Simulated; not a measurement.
## Electronic structure of KCeS₂ in real space

```yaml
crystal:
  lattice:
    - [4.31891, 0.00000, 0.00000]
    - [-2.15946, 3.74029, 0.00000]
    - [0.00000, 0.00000, 22.40623]
  atoms:
    - { symbol: Ce, position: [0.00000, 0.00000, 0.00000] }
    - { symbol: Ce, position: [0.66667, 0.33333, 0.33333] }
    - { symbol: Ce, position: [0.33333, 0.66667, 0.66667] }
    - { symbol: K, position: [0.33333, 0.66667, 0.16667] }
    - { symbol: K, position: [0.00000, 0.00000, 0.50000] }
    - { symbol: K, position: [0.66667, 0.33333, 0.83333] }
    - { symbol: S, position: [0.66667, 0.33333, 0.06945] }
    - { symbol: S, position: [0.33333, 0.66667, 0.40278] }
    - { symbol: S, position: [0.00000, 0.00000, 0.73612] }
    - { symbol: S, position: [0.00000, 0.00000, 0.26388] }
    - { symbol: S, position: [0.66667, 0.33333, 0.59722] }
    - { symbol: S, position: [0.33333, 0.66667, 0.93055] }
```

Space group R-3m; a structure from a database of computed crystals, not necessarily the ambient phase; computed pressure about −2 GPa in this cell; the SCF solution may not be the lowest one; no Hubbard U on the f states and no spin–orbit coupling; spin-polarised.

All numbers below come from Kohn-Sham DFT of a periodic cell, PBE, built-in PAW.

In a PAW calculation such maps are meaningful between the atoms, not at the nuclei.

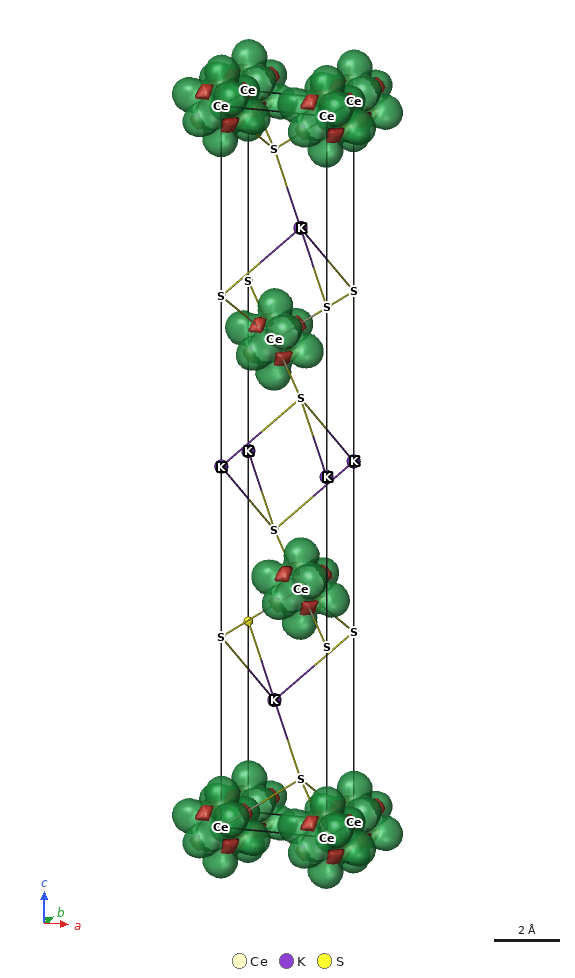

Figure 1. Isosurfaces of the spin density (up minus down) at +0.008 (green) and −0.008 e/Å³ (red), seen slightly off an axis. Sticks mark near contacts.

Describe the spin distribution.

The spin density sits on Ce: +1.0 μB (×3) in one cell of 12 atoms: parallel moments, as they must be, since the calculation's own cell holds one magnetic site. The cell of the calculation (4 atoms) carries 1.0 μB of net spin moment.

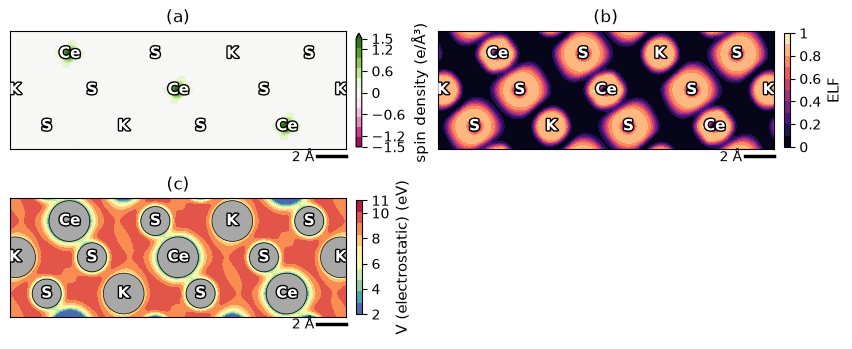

Figure 2. (a) spin density; (b) electron localisation function; (c) electrostatic potential energy of an electron on the (110) plane of the conventional cell. Grey discs cover the atomic cores in the potential map.

Interpret the plot.

The plane passes through Ce, K and S nuclei.
Ce–S (2.94 Å): the ELF peaks at about 0.85 in the valence shell of S, 0.8 Å from its nucleus, and drops to about 0.20 between the two atoms: no shared electron pair shows on this line.
K–S (3.31 Å): the ELF peaks at about 0.85 in the valence shell of S, 0.9 Å from its nucleus, and drops to about 0.05 between the two atoms: an ionic contact with no shared pair.
The features right at Ce and K lie inside the PAW spheres, where the map follows smoothed inner orbitals and isn't to be read closely.

Outside the cores the potential energy rises away from the atoms and is highest about 1.7 Å from the nearest atoms; its zero is arbitrary.

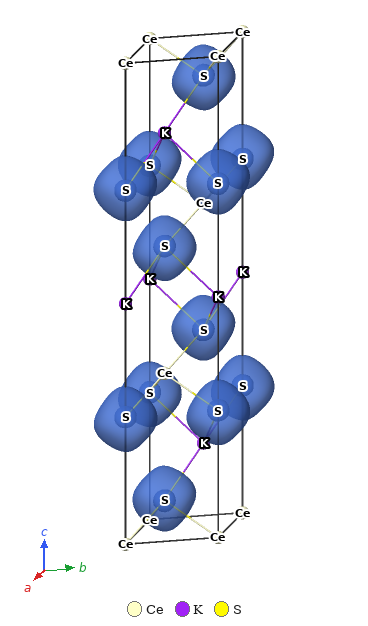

Figure 3. Isosurface of the ELF at 0.65 (blue), seen slightly off an axis. Only the valence region is drawn (cores and ρ < 0.01 e/Å³ removed). Sticks mark near contacts.

Describe the localisation domains.

The surface consists of six regions wrapped around S (the valence shell of each), counted in one cell of 12 atoms. Any copies at cell faces, edges or corners count once.

The PBE single point behind this (4 atoms in its input) needed 71 s of wall time on 2 threads of Intel Xeon at 2.5 GHz (Skylake/Cascade Lake), with a peak memory of 0.58 GiB. Command: `dft run input.yaml --threads 2 --pin off --max-ram 5120MiB --backend cpu --events-out ev --progress --plain --runs-dir out`. The host was shared, and the program was a development build.
